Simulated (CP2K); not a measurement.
**PH3 (phosphine) at HF/3-21G**

What is the energy change on altering one bond length of PH3 (phosphine) at HF/3-21G? 

The calculation is run with CP2K 2026.2.

5 further runs of the same task are left out: 3 that didn't finish, 2 set aside as unsound or not needed.

**The experiment to reproduce.**

From NIST CCCBDB, for the gas: dipole moment 0.58 D.

How close the calculation comes is told below.

## (1) The molecule

PH3: 4 atoms, total charge 0, spin state singlet. As SMILES, `P`. The coordinates come from a PBE0-D4/def2-TZVP relaxation.

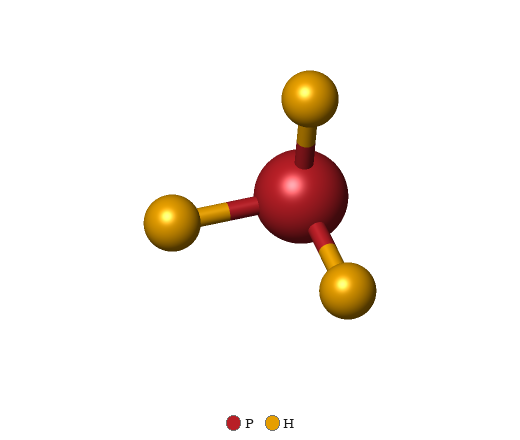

The structure, seen from a chosen angle (phosphorus red, hydrogen amber).

## (2) The energy at HF/3-21G

The input, job.inp:

```
&GLOBAL
    PROJECT job
    RUN_TYPE ENERGY
    PRINT_LEVEL MEDIUM
&END GLOBAL

&FORCE_EVAL
    METHOD QS
    &DFT
        BASIS_SET_FILE_NAME ./3_21g.basis
        POTENTIAL_FILE_NAME POTENTIAL
        CHARGE 0
        MULTIPLICITY 1
        # Quickstep
        &QS
            METHOD GAPW
            EPS_DEFAULT 1.0E-10
        &END QS
        # plane-wave cutoff in Ry
        &MGRID
            CUTOFF 280
            REL_CUTOFF 50
            NGRIDS 4
        &END MGRID
        &POISSON
            PERIODIC NONE
            POISSON_SOLVER MULTIPOLE
        &END POISSON
        # self-consistent field
        &SCF
            SCF_GUESS ATOMIC
            EPS_SCF 1.0E-06
            MAX_SCF 40
            &OT ON
                MINIMIZER DIIS
                PRECONDITIONER FULL_ALL
            &END OT
            &OUTER_SCF
                EPS_SCF 1.0E-06
                MAX_SCF 5
            &END OUTER_SCF
        &END SCF
        &XC
            &XC_FUNCTIONAL NONE
            &END XC_FUNCTIONAL
            # exact exchange
            &HF
                FRACTION 1
                &SCREENING
                    EPS_SCHWARZ 1.0E-10
                    SCREEN_ON_INITIAL_P F
                &END SCREENING
                &INTERACTION_POTENTIAL
                    POTENTIAL_TYPE COULOMB
                &END INTERACTION_POTENTIAL
                &MEMORY
                    MAX_MEMORY 1050
                &END MEMORY
            &END HF
        &END XC
        &PRINT
            &MOMENTS
                PERIODIC F
                REFERENCE COM
                MAX_MOMENT 1
            &END MOMENTS
            &MO_CUBES
                NLUMO 1
                NHOMO -1
                WRITE_CUBE F
            &END MO_CUBES
            &LOWDIN ON
            &END LOWDIN
            &HIRSHFELD OFF
            &END HIRSHFELD
        &END PRINT
    &END DFT
    &SUBSYS
        &CELL
            ABC [angstrom] 8.6 8.7 8.7
            PERIODIC NONE
        &END CELL
        &COORD
            P      0.346000    -0.326500    -0.332800
            H      0.630900    -0.034000     1.027000
            H     -1.005500    -0.663000    -0.057200
            H      0.028700     1.023500    -0.636900
        &END COORD
        &TOPOLOGY
            &CENTER_COORDINATES
            &END CENTER_COORDINATES
        &END TOPOLOGY
        &KIND P
            BASIS_SET 3-21G
            POTENTIAL ALL
            LEBEDEV_GRID 194
            RADIAL_GRID 100
        &END KIND
        &KIND H
            BASIS_SET 3-21G
            POTENTIAL ALL
            LEBEDEV_GRID 194
            RADIAL_GRID 100
        &END KIND
    &END SUBSYS
&END FORCE_EVAL
```

Command:

```console
$ OMP_NUM_THREADS=1 cp2k.psmp -i job.inp -o job.out
```

The log of the run, shortened:

```text
CP2K| version string:                                       CP2K version 2026.2
[...]
 GLOBAL| Method name                                                        CP2K
[...]
 GLOBAL| Run type                                                         ENERGY
[...]
 DFT| Spin restricted Kohn-Sham (RKS) calculation                            RKS
 DFT| Multiplicity                                                             1
[...]
 DFT| Charge                                                                   0
[...]
 QS| Method:                                                                GAPW
[...]
 QS| Density cutoff [a.u.]:                                                140.0
[...]
 QS| Relative density cutoff [a.u.]:                                        25.0
[...]
                             - Atoms:                                          4
[...]
                             - Spherical basis functions:                     19
[...]
 Number of electrons:                                                         18
[...]
     1 OT DIIS     0.15E+00    0.2     0.64753872      -332.7342763778 -3.33E+02
[...]
    29 OT DIIS     0.15E+00    0.1     0.00000090      -340.7044792722 -1.12E-10
  *** SCF run converged in    29 steps ***
[...]
  Overlap energy of the core charge distribution:               0.00000025770792
  Self energy of the core charge distribution:               -151.83916175828861
  Core Hamiltonian energy:                                   -190.56732718612778
  Hartree energy:                                              42.01435768208830
  Exchange-correlation energy:                                  0.00000000000000
  Hartree-Fock Exchange energy:                               -23.60583552463592
[...]
                     Mulliken Population Analysis
 #  Atom  Element  Kind  Atomic population                           Net charge
       1     P        1         14.916673                              0.083327
       2     H        2          1.027845                             -0.027845
       3     H        2          1.027640                             -0.027640
       4     H        2          1.027842                             -0.027842
 # Total charge                             18.000000                  0.000000
[...]
  Dipole moment [Debye]
    X= -0.7059629E+00 Y=  0.6650235E+00 Z=  0.6778209E+00  Total=      1.1832502
[...]
 HOMO - LUMO gap [eV] :   15.406322
 ENERGY| Total FORCE_EVAL ( QS ) energy [hartree]           -340.704479272230742
[...]
```

Run time: 3.9 s. Hardware: 1 thread of AMD EPYC 9R45 (Zen 5), shared host; peak memory 0.44 GiB.

## (3) The distorted shape, same level

The input, calc.inp:

```
&GLOBAL
    PROJECT_NAME calc
    RUN_TYPE ENERGY
    PRINT_LEVEL MEDIUM
&END GLOBAL
&FORCE_EVAL
    METHOD QS
    &DFT
        BASIS_SET_FILE_NAME ./3_21g.basis
        POTENTIAL_FILE_NAME POTENTIAL
        # Quickstep
        &QS
            METHOD GAPW
            EPS_DEFAULT 1.0E-10
        &END QS
        &MGRID
            CUTOFF 280
            REL_CUTOFF 50
            NGRIDS 4
        &END MGRID
        # isolated system
        &POISSON
            PERIODIC NONE
            POISSON_SOLVER MULTIPOLE
        &END POISSON
        &SCF
            SCF_GUESS ATOMIC
            EPS_SCF 1.0E-07
            MAX_SCF 100
            ADDED_MOS 5
            &DIAGONALIZATION
                ALGORITHM STANDARD
            &END DIAGONALIZATION
            &MIXING
                METHOD DIRECT_P_MIXING
                ALPHA 0.4
            &END MIXING
        &END SCF
        &XC
            &XC_FUNCTIONAL NONE
            &END XC_FUNCTIONAL
            &HF
                FRACTION 1
                &SCREENING
                    EPS_SCHWARZ 1.0E-10
                &END SCREENING
                &MEMORY
                    MAX_MEMORY 1050
                &END MEMORY
            &END HF
        &END XC
        # extra output
        &PRINT
            &MOMENTS
                PERIODIC F
                REFERENCE COM
                MAX_MOMENT 1
            &END MOMENTS
            &MO ON
                ENERGIES T
                OCCUPATION_NUMBERS T
                NDIGITS 6
                &EACH
                    QS_SCF 0
                &END EACH
                ADD_LAST NUMERIC
            &END MO
            &LOWDIN ON
            &END LOWDIN
            &HIRSHFELD OFF
            &END HIRSHFELD
            &MO_MOLDEN ON
                NDIGITS 8
            &END MO_MOLDEN
        &END PRINT
    &END DFT
    # atoms, cell and kinds
    &SUBSYS
        # vacuum box
        &CELL
            ABC 8.6 9.4 8.8
            PERIODIC NONE
        &END CELL
        &COORD
            UNIT bohr
            P      0.9536465    -1.8925475    -0.3415718
            H      1.4920295    -1.3398026     2.2280778
            H     -1.6003183    -2.5284403     0.1792367
            H      0.0542351     1.9341347    -1.2035666
        &END COORD
        &TOPOLOGY
            &CENTER_COORDINATES
            &END CENTER_COORDINATES
        &END TOPOLOGY
        &KIND P
            BASIS_SET 3-21G
            POTENTIAL ALL
            LEBEDEV_GRID 194
            RADIAL_GRID 100
        &END KIND
        &KIND H
            BASIS_SET 3-21G
            POTENTIAL ALL
            LEBEDEV_GRID 194
            RADIAL_GRID 100
        &END KIND
    &END SUBSYS
&END FORCE_EVAL
```

Command:

```console
$ OMP_NUM_THREADS=1 cp2k.psmp -i calc.inp -o calc.out
```

The log of the run, shortened:

```text
CP2K| version string:                                       CP2K version 2026.2
[...]
 GLOBAL| Method name                                                        CP2K
[...]
 GLOBAL| Run type                                                         ENERGY
[...]
 DFT| Spin restricted Kohn-Sham (RKS) calculation                            RKS
 DFT| Multiplicity                                                             1
[...]
 DFT| Charge                                                                   0
[...]
 QS| Method:                                                                GAPW
[...]
 QS| Density cutoff [a.u.]:                                                140.0
[...]
 QS| Relative density cutoff [a.u.]:                                        25.0
[...]
                             - Atoms:                                          4
[...]
                             - Spherical basis functions:                     19
[...]
 Number of electrons:                                                         18
[...]
     1 P_Mix/Diag. 0.40E+00    0.2     0.32490008      -340.3960871032 -3.40E+02
[...]
    14 DIIS/Diag.  0.38E-07    0.1     0.00000004      -340.6288903365 -1.14E-13
  *** SCF run converged in    14 steps ***
[...]
  Overlap energy of the core charge distribution:               0.00000017175520
  Self energy of the core charge distribution:               -151.83916175828861
  Core Hamiltonian energy:                                   -190.80788083220511
  Hartree energy:                                              42.28203981198597
  Exchange-correlation energy:                                  0.00000000000000
  Hartree-Fock Exchange energy:                               -23.46704009281470
[...]
                     Mulliken Population Analysis
 #  Atom  Element  Kind  Atomic population                           Net charge
       1     P        1         14.886702                              0.113298
       2     H        2          1.049291                             -0.049291
       3     H        2          1.049587                             -0.049587
       4     H        2          1.014420                             -0.014420
 # Total charge                             18.000000                 -0.000000
[...]
  Dipole moment [Debye]
    X= -0.5625216E+00 Y= -0.2289400E+00 Z=  0.9833762E+00  Total=      1.1557997
 ENERGY| Total FORCE_EVAL ( QS ) energy [hartree]           -340.628890336465474
[...]
```

Run time: 2.4 s. Hardware: 1 thread of AMD EPYC 9R45 (Zen 5), shared host; peak memory 0.46 GiB.

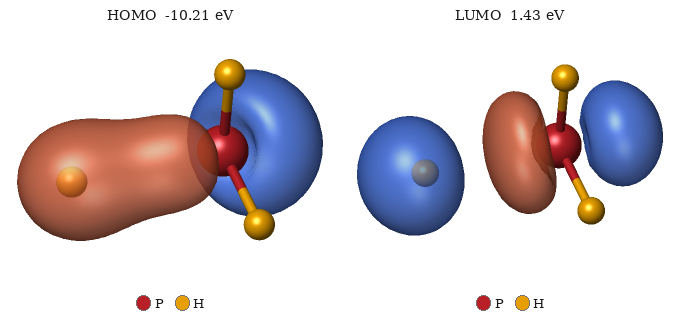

Frontier orbitals of this run, surfaces at ±0.2 Å^-3/2.

## (4) Outcome

Level: HF/3-21G.

| quantity | value |
| --- | --- |
| first shape: total energy | -340.70448 Eh |
| first shape: dipole moment | 1.18 D |
| first shape: HOMO energy | -10.55 eV |
| first shape: LUMO energy | 4.85 eV |
| first shape: HOMO–LUMO gap | 15.41 eV |
| distorted shape: total energy | -340.62889 Eh |
| distorted shape: dipole moment | 1.16 D |
| distorted shape: HOMO energy | -10.21 eV |
| distorted shape: LUMO energy | 1.43 eV |
| distorted shape: HOMO–LUMO gap | 11.65 eV |
| energy change with the P1–H4 bond stretched from 1.420 to 2.130 Å | 2.057 eV |

In words: With the P1–H4 bond stretched from 1.420 to 2.130 Å the energy rises by 2.06 eV (47 kcal/mol). The first shape isn't relaxed at this level, so the change isn't measured from a minimum. The measured dipole moment is 0.58 D (NIST CCCBDB); the computed value is 0.60 D (104 %) too high.
